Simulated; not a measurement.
# How the atoms of BaRu₂As₂ vibrate

BaRu₂As₂ in the tetragonal space group I4/mmm. The arrows show how the atoms move in one of the vibrations at the zone centre; half a period later all arrows turn round. Modes computed with PBEsol by linear response (a plane-wave cutoff of 420 eV and 12 × 12 × 12 k-points), at the computed lattice constants.

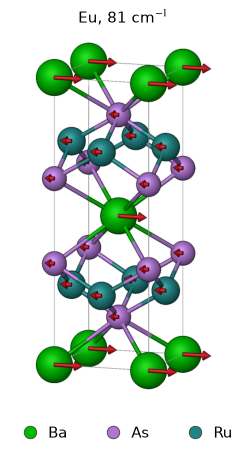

The Eu mode at 81 cm⁻¹ is twofold, so the motion can also point elsewhere; in it Ba has 72 % of the kinetic energy.

Run time: 11 s on 1 × NVIDIA GB200 (shared by up to 2 runs) with 16 threads of Arm Neoverse V2, shared host (DFPT phonons, PBEsol, BaAs2Ru2, 5 atoms, k-mesh 12×12×12, cutoff 420 eV).
